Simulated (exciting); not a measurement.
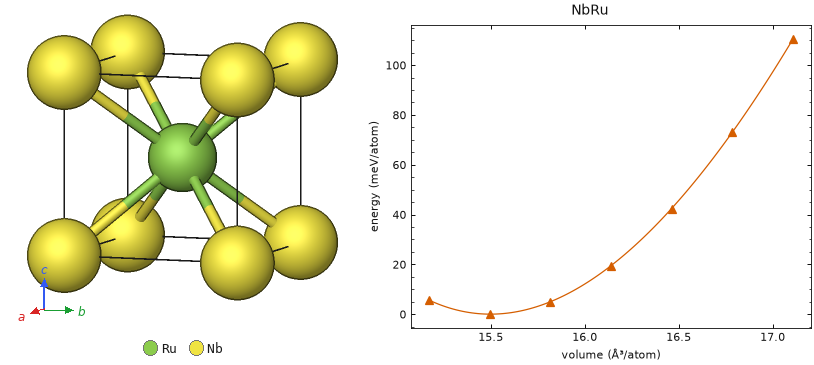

The figure shows the energy against volume for NbRu, space group Pm-3m (No. 221). The conventional cell is drawn beside the plot.

Cell as given: a = 3.184 Å, b = 3.184 Å, c = 3.184 Å, α = 90.00°, β = 90.00°, γ = 90.00°; 2 atoms.

Calculation (exciting sodium): all-electron LAPW DFT, no spin polarisation; energies at scaled volumes of the given cell, shape and fractions fixed, counted from the fit's minimum, third-order Birch-Murnaghan fit. Level: PBEsol.

```csv
setting,value
k mesh,8×8×8
occupations,Fermi–Dirac
smearing width,0.05 eV
potentials,"all electron LAPW+lo, shipped species files"
program settings,rgkmax 9
```

What equilibrium volume and bulk modulus follow from the curve?

Answer. A third-order Birch–Murnaghan fit gives V0 = 15.50 Å³/atom, B0 = 252 GPa and B′ = 4.4.

Run times: 7 of the runs behind this (PBEsol equation of state; inputs of 2 atoms) took 64 to 78 s of wall time each (median 67 s), on one thread of Arm Neoverse V1. Launch command: `OMP_NUM_THREADS=1 exciting_smp`. The hosts were shared, so the times are rough.
